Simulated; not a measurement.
# CdSe (Cadmoselite): the gap up the ladder of methods

Wanted: a ladder of band gaps for CdSe (Cadmoselite), from density functionals to G0W0.

Main program and level: unnamed code; density functionals, hybrids and G0W0, plane waves, PAW.

The database entry behind the starting cell differs from later determinations by our own check (inner coordinate of an old entry), so it need not match the best structure at ambient conditions.

## 1. Set-up

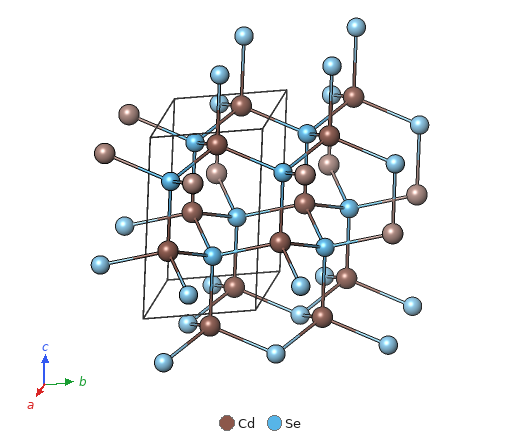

The cell as given, slightly off an axis (cadmium brown, selenium blue). 2×2×1 cells are drawn. Some periodic images of atoms are drawn too.

Coordinates:

```cif
data_structure
_symmetry_space_group_name_H-M 'P6_3mc'
_symmetry_Int_Tables_number 186
_cell_length_a 4.3000
_cell_length_b 4.3000
_cell_length_c 7.0200
_cell_angle_alpha 90.000
_cell_angle_beta 90.000
_cell_angle_gamma 120.000
_cell_volume 112.41
loop_
_atom_site_label
_atom_site_type_symbol
_atom_site_symmetry_multiplicity
_atom_site_Wyckoff_symbol
_atom_site_fract_x
_atom_site_fract_y
_atom_site_fract_z
_atom_site_occupancy
Cd1 Cd 2 b 0.33333 0.66667 0.00000 1
Se1 Se 2 b 0.33333 0.66667 0.38500 1
```

The cell and positions come from the Crystallography Open Database and are kept as given unless a step says otherwise. The default PAW set here is soft_2. Its files were made with PBE.

## 2. LDA on the 6×6×4 mesh

This step: DFT, LDA, plane waves, PAW.

input.yaml reads:

```yaml
crystal:
  lattice:
    - [4.3, 0.0, 0.0]
    - [-2.15, 3.7239092363, 0.0]
    - [0.0, 0.0, 7.02]
  atoms:
    - { symbol: Cd, position: [0.3333333333, 0.6666666667, 0.0] }
    - { symbol: Cd, position: [0.6666666667, 0.3333333333, 0.5] }
    - { symbol: Se, position: [0.3333333333, 0.6666666667, 0.385] }
    - { symbol: Se, position: [0.6666666667, 0.3333333333, 0.885] }
kpoints:
  mp_grid: { grid: [6, 6, 4] }
  band_path:
    path:
      - [0.0, 0.0, 0.0]
      - [0.5, 0.0, 0.0]
      - [0.33333333, 0.33333333, 0.0]
      - [0.0, 0.0, 0.5]
      - [0.5, 0.0, 0.5]
      - [0.33333333, 0.33333333, 0.5]
    npoints: 1
hamiltonian:
  xc: lda
scf:
  occupations: { method: fixed }
  n_extra_bands: 5
output:
  eigenvalues: true
```

Launch:

```console
$ dft run input.yaml --threads 3 --pin off --max-ram 92160MiB --backend cuda --events-out ev --progress --plain --runs-dir out --devices 1 --max-vram 13GiB
```

Numbers of over 12 decimals in the logs are rounded to 6 here.

The log of the run:

```text
scf.n_extra_bands = 5 over 36 filled bands (N_el = 72.0): the run solves 41 bands
GPUs: using 1 of 1 available (devices: 1).
Engine: dft, x86_64-unknown-linux-gnu
Pseudopotentials: kind: paw
Pseudopotential: Cd, paw, valence charge 20, recommended cutoff 420 eV (normal), Cd.paw
Pseudopotential: Se, paw, valence charge 16, recommended cutoff 420 eV (normal), Se.paw
Functional definition: SPW92
  exchange = slater_x
  correlation = pw_c
device memory: the entry about to start is reckoned to put 1.7 GiB on a device that reports 43.7 GiB free (of which the cap on the GPU budget leaves the run 13.0 GiB)
GPU FFT provider: cuFFT
GPU libraries: cuBLAS 13.8.2, cuFFT 12.4.0, cuSOLVER 12.3.4
Crystal: 4 atoms, lattice volume = 112.410 Å³
Basis set: ecut = 420 eV, 2189 PW (Γ)
Bands: 41, of which v1, the nominal top of the filled ones, is band 36 counted from 1 (35 counted from 0)
Symmetry: 12 space group operations
Space group: P63mc (ITA 186), of the structure as read, at distance tolerance 4.8e-5 Å
k-points: 21 of 144 (time reversal used)
Non-local potential: Cd, projectors of the file, l = 0: 3, l = 1: 2, l = 2: 2, l = 3: 1
Non-local potential: Se, projectors of the file, l = 0: 2, l = 1: 2, l = 2: 3, l = 3: 1
PAW form: soft (Blöchl's): semilocal exchange-correlation on the pseudo side does not see the compensation charge
PAW frozen core: Cd, regenerated for the run's functional, and the local potential with it (the file was generated under x = pbe(κ = 0.804, μ = 0.219515), c = pbe(β = 0.066725))
PAW frozen core: Se, regenerated for the run's functional, and the local potential with it (the file was generated under x = pbe(κ = 0.804, μ = 0.219515), c = pbe(β = 0.066725))
PAW one-centre angular grid: Cd, 590 points (default); XC on 64 Gauss nodes
PAW one-centre angular grid: Se, 590 points (default); XC on 64 Gauss nodes
Initial density: superposition of atomic densities (neutral atoms: chi_scale 0, normalization atom), corrected by the library's trained network
Initial wavefunctions: pseudopotential atomic-orbital guess
GPU buffer pool allocated for 43200 grid points (all kernels)
GPU transforms: local potential and band sums: pruned to the plane-wave sphere, on 30×30×48
Functional: x = slater, c = lda
SCF iter   1: F=—  HF=-27004.434007 eV  |F-HF|=—  |Δ(HF+E_count)|=         —  Δρ=7.12e-3  dr2=4.37e-2  ethr=1.77e-3  ⟨swp⟩=4.0  Hψ=2634  notcnv=0  defer=61
preconditioner: auto → Resta (q_TF=auto, 2.533 Å⁻¹)  ε∞=4.7  [insulator: Δε(μ)=0.375 eV  Ē_g=10.886 eV  n_scr=34 (ndim 8)  ℏωp=21.0 eV  f_vac=0.201  ε∞_Penn≈4.7]
SCF iter   2: F=—  HF=-27004.422180 eV  |F-HF|=—  |Δ(HF+E_count)|=   1.18e-2  Δρ=2.92e-3  dr2=7.77e-3  ethr=6.07e-5  ⟨swp⟩=2.0  Hψ=1408  notcnv=0  defer=62
SCF iter   3: F=—  HF=-27004.421142 eV  |F-HF|=—  |Δ(HF+E_count)|=   1.04e-3  Δρ=1.03e-3  dr2=1.09e-3  ethr=1.08e-5  ⟨swp⟩=2.0  Hψ=967  notcnv=0  defer=62
SCF iter   4: F=—  HF=-27004.421469 eV  |F-HF|=—  |Δ(HF+E_count)|=   3.27e-4  Δρ=1.78e-4  dr2=4.08e-5  ethr=1.51e-6  ⟨swp⟩=2.0  Hψ=996  notcnv=0  defer=62
SCF iter   5: F=—  HF=-27004.421760 eV  |F-HF|=—  |Δ(HF+E_count)|=   2.91e-4  Δρ=4.71e-5  dr2=3.91e-6  ethr=5.67e-8  ⟨swp⟩=2.7  Hψ=1416  notcnv=0  defer=22
SCF iter   6: F=—  HF=-27004.421761 eV  |F-HF|=—  |Δ(HF+E_count)|=   5.98e-7  Δρ=2.24e-5  dr2=8.19e-7  ethr=5.43e-9  ⟨swp⟩=2.0  Hψ=1428  notcnv=0  defer=22
SCF iter   7: F=-27004.421761 eV  HF=-27004.421761 eV  |F-HF|=3.58e-8  |Δ(HF+E_count)|=   1.57e-7  Δρ=5.30e-6  dr2=5.23e-8  ethr=1.39e-10  ⟨swp⟩=6.2  Hψ=3156  notcnv=0
SCF 1 converged in 7 iterations: F = -27004.421761 eV  dr2 = 5.23e-8
[...]
device memory: the entry about to start is reckoned to put 1.7 GiB on a device that reports 45.5 GiB free (of which the cap on the GPU budget leaves the run 13.0 GiB)
NSCF: frozen V_eff on 6 k-points
SCF converged after 7 iterations
Free energy (F): -27004.421761 eV
Harris-Foulkes:  -27004.421761 eV  (|F-HF|=3.58e-8)
Internal energy: -27004.421761 eV  (E = F + TS)
E sigma→0 (E₀):  -27004.421761 eV
Fermi energy:    7.155715 eV
--- Per-component energies (eV) ---
  E_band       = -1805.592080
  E_kinetic    = 1248.691461
  E_local      = -12803.084547  (includes V_loc(G=0)·N_el)
  E_nonlocal   = -1096.575303
  E_hartree    = 6070.352634
  E_xc         = -557.762307
  E_vxc        = -639.202118  (∫ρ·V_xc dr)
  E_paw        = -11549.007615  (= ΣΔE_a)
  E_vpaw       = -656.138409  (= ΣTr[D̂ρ^β])
  E_aug_tail   = -0.001179  (compensation charges beyond the density's cutoff)
  E_ewald      = -8323.002769
  E_core_change = 5.967862  (= ΣΔE_core)
  E_smearing   = -0.000000  (= −TS)
  E_closure    = -0.000000  (closes the sum)
  Σ components = -27004.421761   (vs F -27004.421761, Δ=0.00e0)
--- Band table (eV; the first three rows and the last of 21) ---
  k-point 0: bands = [... 32 lower, 6.4272, 7.1400, 7.1557, 7.1557, 7.5836, 9.0569, 12.9070, 12.9070, ... 1 higher]
  k-point 1: bands = [... 32 lower, 6.5265, 6.5265, 7.0408, 7.0408, 8.6863, 9.1614, 12.6936, 12.9932, ... 1 higher]
  k-point 2: bands = [... 32 lower, 6.7758, 6.7758, 6.7758, 6.7758, 9.2804, 9.2804, 12.7954, 12.7954, ... 1 higher]
  k-point 20: bands = [... 32 lower, 4.6199, 4.6199, 6.0863, 6.0863, 10.7782, 10.7782, 12.8878, 12.8878, ... 1 higher]
```

Wall time 7.3 s (1 × NVIDIA H100 80GB HBM3 (shared by 6 runs) with 3 threads of AMD EPYC 7R13 (Zen 3), shared host); peak memory 0.92 GiB.

This step gave:

| Item | Value |
| --- | --- |
| gap | 0.4279 eV |
| valence top at | Γ |
| conduction bottom at | Γ |
| least direct gap | 0.4279 eV |

Over mesh and listed points the gap is 0.428 eV, direct, at k = Γ.

## 3. PBE on the 6×6×4 mesh

Levels along a band path and on the mesh show where this functional puts the band edges.

This step: DFT, PBE, plane waves, PAW.

input.yaml reads:

```yaml
crystal:
  lattice:
    - [4.3, 0.0, 0.0]
    - [-2.15, 3.7239092363, 0.0]
    - [0.0, 0.0, 7.02]
  atoms:
    - { symbol: Cd, position: [0.3333333333, 0.6666666667, 0.0] }
    - { symbol: Cd, position: [0.6666666667, 0.3333333333, 0.5] }
    - { symbol: Se, position: [0.3333333333, 0.6666666667, 0.385] }
    - { symbol: Se, position: [0.6666666667, 0.3333333333, 0.885] }
kpoints:
  mp_grid: { grid: [6, 6, 4] }
  band_path:
    path:
      - [[0.0, 0.0, 0.0], [0.5, 0.0, 0.0], [0.33333333, 0.33333333, 0.0], [0.0, 0.0, 0.0], [0.0, 0.0, 0.5], [0.5, 0.0, 0.5], [0.33333333, 0.33333333, 0.5], [0.0, 0.0, 0.5]]
      - [[0.5, 0.0, 0.5], [0.5, 0.0, 0.0]]
      - [[0.33333333, 0.33333333, 0.5], [0.33333333, 0.33333333, 0.0]]
    npoints: 10
hamiltonian:
  xc: pbe
scf:
  occupations: { method: fermi_dirac, width: 0.02 }
  n_extra_bands: 5
output:
  eigenvalues: true
  write_density: true
  write_potential: true
  elf: true
  volumetric_format: npy
```

The log of the run:

```text
[...]
GPUs: using 1 of 1 available (devices: 1).
[...]
GPU FFT provider: cuFFT
GPU libraries: cuBLAS 13.8.2, cuFFT 12.4.0, cuSOLVER 12.3.4
Crystal: 4 atoms, lattice volume = 112.410 Å³
Basis set: ecut = 420 eV, 2189 PW (Γ)
Bands: 41, of which v1, the nominal top of the filled ones, is band 36 counted from 1 (35 counted from 0)
Symmetry: 12 space group operations
[...]
k-points: 21 of 144 (time reversal used)
[...]
GPU buffer pool allocated for 43200 grid points (all kernels)
[...]
SCF iter   1: F=—  HF=-27449.505389 eV  |F-HF|=—  |Δ(HF+E_count)|=         —  Δρ=8.61e-4  dr2=1.66e-3  ethr=1.77e-3  ⟨swp⟩=6.2  Hψ=3025  notcnv=0
[...]
SCF iter   7: F=-27449.507910 eV  HF=-27449.507910 eV  |F-HF|=1.23e-9  |Δ(HF+E_count)|=   2.34e-7  Δρ=6.25e-6  dr2=3.76e-8  ethr=1.39e-10  ⟨swp⟩=4.2  Hψ=2560  notcnv=0
SCF 1 converged in 7 iterations: F = -27449.507910 eV  dr2 = 3.76e-8
[...]
NSCF: frozen V_eff on 93 k-points
SCF converged after 7 iterations
Free energy (F): -27449.507910 eV
[...]
Internal energy: -27449.507910 eV  (E = F + TS)
E sigma→0 (E₀):  -27449.507910 eV
Fermi energy:    7.838686 eV
[...]
--- Band table (eV; the first three rows and the last of 21) ---
  k-point 0: bands = [... 32 lower, 6.7624, 7.4667, 7.4783, 7.4783, 8.1802, 9.6002, 13.3664, 13.3664, ... 1 higher]
  k-point 1: bands = [... 32 lower, 6.8602, 6.8602, 7.3656, 7.3656, 9.2058, 9.7042, 13.1751, 13.4484, ... 1 higher]
  k-point 2: bands = [... 32 lower, 7.1055, 7.1055, 7.1055, 7.1055, 9.8171, 9.8171, 13.2984, 13.2984, ... 1 higher]
  k-point 20: bands = [... 32 lower, 4.9956, 4.9956, 6.4231, 6.4231, 11.2795, 11.2795, 13.3971, 13.3971, ... 1 higher]
```

Elapsed: 8.9 s, on 1 × NVIDIA H100 80GB HBM3 (shared by 6 runs) with 3 threads; peak memory 0.92 GiB.

Numbers from this step:

| Quantity | Value |
| --- | --- |
| filled bands | 36 |
| gap | 0.7019 eV |
| valence top at | Γ |
| conduction bottom at | Γ |
| least direct gap | 0.7019 eV |

Over mesh and path the gap is 0.702 eV, direct, at k = Γ. PBE against LDA: 0.702 − 0.428 = +0.274 eV, with the same mesh, files and cutoff, and both edges at the same k points.

## 4. PBE+SOC on the 6×6×4 mesh

This run has two-component orbitals with spin-orbit coupling.

This step: DFT, PBE with spin-orbit coupling, plane waves, PAW.

input.yaml, the sections that differ from step 3:

```yaml
kpoints:
  mp_grid: { grid: [6, 6, 4] }
  band_path:
    path:
      - [0.0, 0.0, 0.0]
      - [0.5, 0.0, 0.0]
      - [0.33333333, 0.33333333, 0.0]
      - [0.0, 0.0, 0.5]
      - [0.5, 0.0, 0.5]
      - [0.33333333, 0.33333333, 0.5]
    npoints: 1
scf:
  occupations: { method: fermi_dirac, width: 0.02 }
  n_extra_bands: 10
magnetization:
  noncollinear: true
  spin_orbit: true
output:
  eigenvalues: true
# crystal, hamiltonian: as in step 3
```

The log of the run:

```text
[...]
GPUs: using 1 of 1 available (devices: 1).
[...]
non-collinear run that drives no moment, with spin-orbit: no starting moment large enough to seed its density (crystal.atoms[].spin), no starting occupations that ask for one, no magnetisation constraint and no magnetic field, so the semilocal B_xc is pinned to zero
[...]
GPU FFT provider: cuFFT
[...]
k-point 0: bands = [... 68 lower, 7.5924, 7.5924, 7.5962, 7.5962, 8.1826, 8.1826, 9.5993, 9.5993, ... 6 higher]
  k-point 1: bands = [... 68 lower, 7.2549, 7.2549, 7.4832, 7.4832, 9.2108, 9.2108, 9.7027, 9.7027, ... 6 higher]
  k-point 2: bands = [... 68 lower, 7.2216, 7.2216, 7.2216, 7.2216, 9.8160, 9.8160, 9.8160, 9.8160, ... 6 higher]
  k-point 20: bands = [... 68 lower, 6.3949, 6.3949, 6.4500, 6.4500, 11.2444, 11.2444, 11.3079, 11.3079, ... 6 higher]
[key lines of the parts left out:]
SCF converged after 9 iterations
Magnetization: |M| = 0.0000 μB,  M = (+0.0000, +0.0000, +0.0000) μB
Free energy (F): -27455.215964 eV
Fermi energy:    7.895478 eV
```

The job ended after 11 s (1 × NVIDIA H100 80GB HBM3 (shared by 6 runs) with 3 threads; peak memory 1 GiB).

Numbers from this step:

```yaml
gap: 0.5865 eV
valence_top_at: Γ
conduction_bottom_at: Γ
least_direct_gap: 0.5865 eV
```

Over mesh and listed points the gap is 0.586 eV, direct, at k = Γ. PBE+SOC against PBE: 0.586 − 0.702 = −0.116 eV, with the same mesh, set of files (read in its fully relativistic form for the spin-orbit run) and cutoff, and both edges at the same k points. The spin-orbit run sees mesh and listed points alone, so its gap is an upper bound: the coupling can move an edge off these points, the more so as this crystal has no centre of inversion, and the change over the zone, its sign included where it is small, is not known.

## 5. r2SCAN on the 6×6×4 mesh

r2SCAN is a meta-GGA: it depends on the kinetic-energy density as well as on the density and its gradient.

This step: DFT, r2SCAN, plane waves, PAW.

input.yaml, as its differences from that of step 4:

```diff
@@ -22,9 +22,6 @@
 hamiltonian:
-  xc: pbe
+  xc: r2scan
 scf:
-  occupations: { method: fermi_dirac, width: 0.02 }
-  n_extra_bands: 10
-magnetization:
-  noncollinear: true
-  spin_orbit: true
+  occupations: { method: fixed }
+  n_extra_bands: 5
 output:
```

The log of the run:

```text
[...]
GPUs: using 1 of 1 available (devices: 1).
[...]
GPU FFT provider: cuFFT
GPU libraries: cuBLAS 13.8.2, cuFFT 12.4.0, cuSOLVER 12.3.4
Crystal: 4 atoms, lattice volume = 112.410 Å³
Basis set: ecut = 500 eV, 2863 PW (Γ), exchange–correlation on 128×128×216 points (64 copies of the dense FFT grid, shifted against one another)
[...]
--- Band table (eV; the first three rows and the last of 21) ---
  k-point 0: bands = [... 32 lower, 6.4594, 7.1678, 7.1810, 7.1810, 8.3777, 9.7801, 13.5940, 13.5940, ... 1 higher]
  k-point 1: bands = [... 32 lower, 6.5586, 6.5586, 7.0682, 7.0682, 9.3272, 9.8867, 13.3902, 13.6695, ... 1 higher]
  k-point 2: bands = [... 32 lower, 6.8066, 6.8066, 6.8066, 6.8066, 9.9902, 9.9902, 13.4645, 13.4645, ... 1 higher]
  k-point 20: bands = [... 32 lower, 4.6553, 4.6553, 6.1075, 6.1075, 11.4669, 11.4669, 13.4055, 13.4055, ... 1 higher]
[key lines of the parts left out:]
SCF converged after 7 iterations
Free energy (F): -27495.637727 eV
Fermi energy:    7.180982 eV
```

Elapsed: 13 s, on 1 × NVIDIA H100 80GB HBM3 (shared by 6 runs) with 3 threads; peak memory 1.1 GiB; 6.5 s of CPU time.

This step gave:

```
gap                  : 1.197 eV
valence top at       : Γ
conduction bottom at : Γ
least direct gap     : 1.197 eV
```

Over mesh and listed points the gap is 1.197 eV, direct, at k = Γ. r2SCAN against PBE: 1.197 − 0.702 = +0.495 eV. The runs also differ in plane-wave cutoff (420 eV and 500 eV), so how much of this comes from the functional alone is not known.

## 6. HSE06 on the 6×6×2 mesh

HSE06 mixes in a quarter of exact exchange at short range.

This step: DFT, HSE06, plane waves, PAW.

input.yaml, as its differences from that of step 5:

```diff
@@ -11,3 +11,3 @@
 kpoints:
-  mp_grid: { grid: [6, 6, 4] }
+  mp_grid: { grid: [6, 6, 2] }
   band_path:
@@ -22,3 +22,3 @@
 hamiltonian:
-  xc: r2scan
+  xc: hse06
 scf:
@@ -28 +28,5 @@
   eigenvalues: true
+  write_density: true
+  write_potential: true
+  elf: true
+  volumetric_format: npy
```

The log of the run:

```text
[...]
GPUs: using 1 of 1 available (devices: 1).
[...]
davidson cushion auto → on  (no smearing: the cushion is to keep the highest requested band from converging to the state above it; pin scf.eigensolver.cushion to override)
[...]
GPU FFT provider: cuFFT
GPU libraries: cuBLAS 13.8.2, cuFFT 12.4.0, cuSOLVER 12.3.4
Crystal: 4 atoms, lattice volume = 112.410 Å³
Basis set: ecut = 420 eV, 2189 PW (Γ)
[...]
Fermi energy:    6.897682 eV
[...]
--- Band table (eV; the first three rows and the last of 14) ---
  k-point 0: bands = [... 32 lower, 6.1245, 6.8895, 6.8977, 6.8977, 8.5441, 9.9963, 13.8096, 13.8096, ... 1 higher]
  k-point 1: bands = [... 32 lower, 6.4954, 6.4954, 6.4954, 6.4954, 10.2123, 10.2123, 13.7389, 13.7389, ... 1 higher]
  k-point 2: bands = [... 32 lower, 5.5074, 5.7706, 6.6667, 6.6849, 9.8103, 11.0077, 13.1619, 14.1517, ... 1 higher]
  k-point 13: bands = [... 32 lower, 4.2337, 4.2337, 5.7657, 5.7657, 11.7073, 11.7073, 13.7145, 13.7145, ... 1 higher]
[key lines of the parts left out:]
Free energy (F): -27460.236685 eV
```

The job ended after 35 s (1 × NVIDIA H100 80GB HBM3 (shared by 6 runs) with 3 threads; peak memory 1.4 GiB).

Numbers from this step:

```yaml
gap: 1.646 eV
valence_top_at: Γ
conduction_bottom_at: Γ
least_direct_gap: 1.646 eV
exact_exchange_fraction: 0.25
```

Over mesh and listed points the gap is 1.646 eV, direct, at k = Γ. HSE06 against PBE: 1.646 − 0.702 = +0.944 eV. The runs also differ in mesh (6×6×4 and 6×6×2), so how much of this comes from the functional alone is not known.

## 7. PBE0 on the 6×6×2 mesh

PBE0 mixes in a quarter of exact exchange at all distances.

This step: DFT, PBE0, plane waves, PAW.

input.yaml, as its differences from that of step 6:

```diff
@@ -22,3 +22,3 @@
 hamiltonian:
-  xc: hse06
+  xc: pbe0
 scf:
```

The log of the run:

```text
[...]
GPUs: using 1 of 1 available (devices: 1).
[...]
GPU FFT provider: cuFFT
GPU libraries: cuBLAS 13.8.2, cuFFT 12.4.0, cuSOLVER 12.3.4
Crystal: 4 atoms, lattice volume = 112.410 Å³
Basis set: ecut = 420 eV, 2189 PW (Γ)
Bands: 41, of which v1, the nominal top of the filled ones, is band 36 counted from 1 (35 counted from 0)
Symmetry: 12 space group operations
[...]
k-points: 14 of 72
[...]
Fermi energy:    6.555612 eV
[...]
--- Band table (eV; the first three rows and the last of 14) ---
  k-point 0: bands = [... 32 lower, 5.7617, 6.5325, 6.5556, 6.5556, 8.8135, 10.3122, 14.1605, 14.1605, ... 1 higher]
  k-point 1: bands = [... 32 lower, 6.1390, 6.1390, 6.1390, 6.1390, 10.5274, 10.5274, 14.0899, 14.0899, ... 1 higher]
  k-point 2: bands = [... 32 lower, 5.1353, 5.4002, 6.3164, 6.3255, 10.1130, 11.3440, 13.5072, 14.5062, ... 1 higher]
  k-point 13: bands = [... 32 lower, 3.8249, 3.8249, 5.3918, 5.3918, 12.0492, 12.0492, 14.0577, 14.0577, ... 1 higher]
[key lines of the parts left out:]
Free energy (F): -27458.797072 eV
```

The job ended after 18 s (1 × NVIDIA H100 80GB HBM3 (shared by 6 runs) with 3 threads; peak memory 1.4 GiB).

This step gave:

* gap: 2.258 eV
* valence top at: Γ
* conduction bottom at: Γ
* least direct gap: 2.258 eV
* exact-exchange fraction: 0.25

Over mesh and listed points the gap is 2.258 eV, direct, at k = Γ. PBE0 against HSE06: 2.258 − 1.646 = +0.612 eV, with the same mesh, files and cutoff, and both edges at the same k points.

(Continued in part 2 of 2.)

[Paths, hosts, dates, memory and timing lines, banners, echoed tables and standing remarks are left out of the program output.]

[Logs are printed without paths, hosts, clocks, repeated set-up lines and the standing remarks that a program may print on its own settings, such as how far it seeks lower states.]

[Runs of the session that timed out or met a known fault of the program may be left out.]

[Cells called generated may have been cut or substituted from an entry of the Crystallography Open Database or the Materials Project.]

[Hosts, paths, dates, database ids (printed as entryN), source tags and the programs' standing remarks are cut or masked in the printed files.]

[Where an RPA ε∞ is given, it is that of the G0W0 mesh and is not shown converged in it. Names of k-points follow the symmetry that the program found, which can be lower than the space group named. Band edges on a path are those of the sampled points; other points can move an edge, and change direct to indirect where valleys lie close.]

[Hybrid gaps are those of their k-mesh and are not shown converged in it.]
